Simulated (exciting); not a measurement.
Consider RbCl, space group Fm-3m.

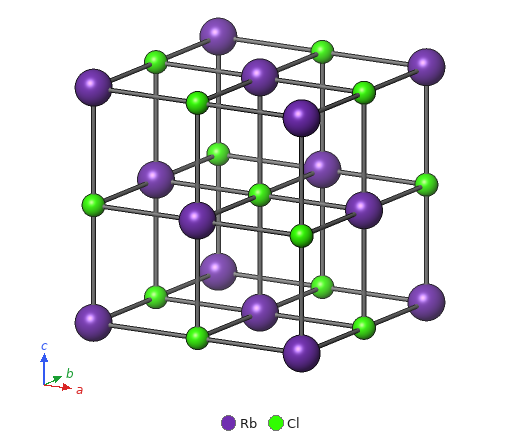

The structure (rubidium purple, chlorine green). Some periodic images of atoms are drawn too.

```
Rb Cl
1.0
     0.00000    3.27400    3.27400
     3.27400    0.00000    3.27400
     3.27400    3.27400    0.00000
Rb Cl
1 1
Direct
  0.00000 0.00000 0.00000
  0.50000 0.50000 0.50000
```

Absorber: atom 2, with 6 Rb at 3.27 Å (octahedral, site symmetry m-3m). Method: exciting, all-electron LAPW+lo, PBE, exchange and screened direct term (singlet BSE), 3×3×3 shifted k points, 31 conduction bands, |G+q| up to 3 bohr⁻¹ (2.5 in the exchange term), full RPA screening with nempty = 56, Lorentzian half width 0.45 eV.

The database entry behind the starting cell differs from later determinations by our own check (about 0.5 % short), so it need not match the best structure at ambient conditions.

Q: Predict the Cl L₂,₃ near-edge structure at this level.

Bound core exciton? Yes on this mesh: the first bright state (over 5 % of the brightest) lies at -1.45 eV from the Kohn–Sham onset and at -1.92 eV from the lowest bare transition of its own mesh. Maxima (height): 1.6 eV (0.61), 3.5 eV (0.56), 5.6 eV (0.96), 7.2 eV (1.00), 11.0 eV (0.75), 12.7 eV (0.68) and 13.8 eV (0.65); 1 lower ones aren't listed.

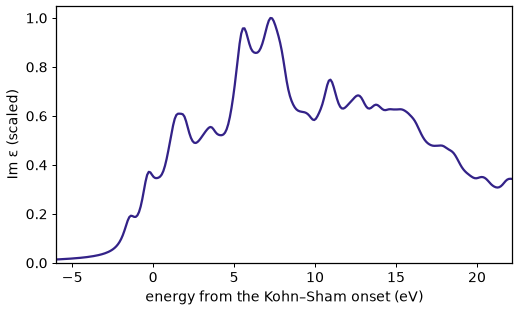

Energy from the Kohn–Sham onset, core level to the lowest empty state found on the meshes used; Im ε in relative units.

With 27 k points the binding energies are rough, and fine structure above the first lines is partly noise of the mesh. The kernel cutoff is low for a compact core orbital, so the effect of exchange is a lower bound. The zero comes from the unshifted 4×4×4 ground-state mesh; it is exact only where the band minimum lies on that mesh. The conduction states carry no spin here, so the exchange coupling to the spinor core hole is only partly held. The structure is a published determination, not relaxed.

Wall times in the study that this comes from, which may hold more runs than are used here (exciting, PBE, LAPW, RbCl, 2 atoms), all on 4 MPI ranks of Intel Xeon at 2.70GHz, shared host:

| run | k-mesh | empty bands | runs | wall time |
| --- | --- | --- | --- | --- |
| SCF | 4×4×4 | – | 2 | 24 to 26 s each |
| core-level BSE | 3×3×3 | 31 | 1 | 17 min |

Each time is that of one step. Some steps read the files of earlier runs, which need not all be listed here.

[Banner, clock and machine lines of the logs are left out without a mark of their own.]

[Logs are printed without paths, hosts, clocks, repeated set-up lines and the standing remarks that a program may print on its own settings, such as how far it seeks lower states.]

[Hosts, paths, dates, database ids (printed as entryN), source tags and the programs' standing remarks are cut or masked in the printed files.]
